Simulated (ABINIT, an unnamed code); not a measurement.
# Er: heat capacity C_V against temperature, fitted and tested on a withheld row

System: Er, 2 Er in the cell, space group P6_3/mmc. Cell as run: a = 3.564, b = 3.564, c = 5.564 Å, angles 90.0, 90.0, 120.0°, 2 atoms.

Method: DFT PBE, scalar-relativistic, plane waves, PseudoDojo norm-conserving, 4f in core pseudopotentials (ABINIT 10.8.3). Settings shared by all rows: cutoff 22 Ha, 9×9×6 k-mesh, nonlocal form Legendre, Gaussian occupations, smearing width 0.01 Ha, 3×3×2 q-mesh, DOS mesh 15×15×8. The files freeze the 4f shell of Er into the core, so its moment is left out. The base run prints -1.1 GPa, mostly the error of a finite basis; the relaxation, with a smoothed and higher cutoff, had brought the cell to rest. These are harmonic frequencies at zero temperature: anharmonic shifts and linewidths and thermal expansion are left out. Spin-orbit coupling is left out, which can matter for the heavy elements here. The 4f electrons are frozen in the core as for a trivalent ion, so their moments and any magnetic order are left out. Electron-phonon sums were run after this but are left out, since no second program bore their λ out within 30 %; a λ that a log prints is not taken as a result.

Harmonic thermodynamic functions per atom, summed over the density of states scaled to three modes an atom; melting is ignored.

Results; the value marked ? is withheld:

```csv
temperature (K),heat capacity C_V (J/mol-atom/K)
0,0.00
50,16.46
100,22.31
200,?
300,24.63
400,24.77
500,24.83
600,24.86
700,24.88
800,24.90
900,24.91
1000,24.92
```

Choose a law, fit it, and give the withheld heat capacity C_V (temperature = 200 K).

**Law.** At high temperature the harmonic heat capacity approaches 3R as C_V = 3R (1 − Θ²/20T² + b/T⁴), a parabola in 1/T², with Θ the second-moment Debye temperature. Only rows above 0.85 × 3R are used. In symbols, C_V = c0 + c1 w + c2 w², w = 10⁴/T², with heat capacity C_V in J/mol-atom/K.

**Fit.** Least squares on 9 rows gives c0 = 24.9435, c1 = -2.8412 and c2 = 0.20775.

```csv
temperature (K),w,computed,fit,computed − fit
100,1,22.31,22.310,0.000
300,0.11111,24.63,24.630,0.000
400,0.0625,24.77,24.767,0.003
500,0.04,24.83,24.830,0.000
600,0.027778,24.86,24.865,-0.005
700,0.020408,24.88,24.886,-0.006
800,0.015625,24.90,24.899,0.001
900,0.012346,24.91,24.908,0.002
1000,0.01,24.92,24.915,0.005
```

The intercept, 24.94, stands against 3R = 24.94 J/(mol K). From the linear term, Θ = √(−20 × 10⁴ c1 / c0) = 151 K.

**Prediction.** At temperature = 200 K, w = 0.25, so the law predicts 24.246 J/mol-atom/K. The computed value is 24.24 J/mol-atom/K, within one unit of its last digit of the prediction. The row lies between fitted rows, so this is an interpolation. The miss is of the size of the rounding of the printed values.

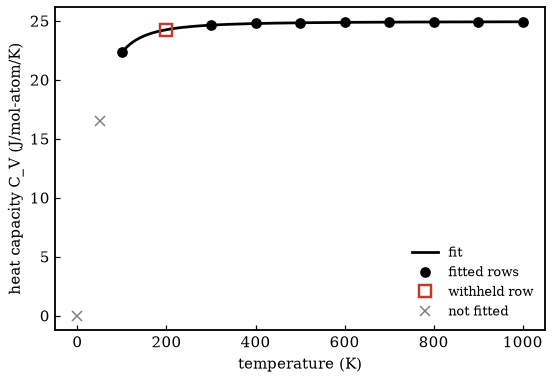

The rows, the fitted law and the withheld row.

Wall times in the study that this comes from, which may hold more runs than are used here (ABINIT, PBE, Er, 2 atoms, k-mesh 9×9×6, cutoff 22 Ha), on shared hosts:

| run | q-mesh | hardware | wall time |
| --- | --- | --- | --- |
| single point | – | 16 MPI ranks of Arm Neoverse V1 | 6.2 s |
| phonons by linear response | 3×3×2 | 16 MPI ranks of Arm Neoverse V1 | 7.6 min |
| phonon density of states | 3×3×2 | 1 thread of Arm Neoverse V1 | 0.55 s |

Each time is that of one step. Some steps read the files of earlier runs, which need not all be listed here.

[Host names and launcher messages were left out of these logs when they were recorded.]

[Logs are printed without paths, hosts, clocks, repeated set-up lines and the standing remarks that a program may print on its own settings, such as how far it seeks lower states.]

[Hosts, paths, dates, database ids (printed as entryN), source tags and the programs' standing remarks are cut or masked in the printed files.]
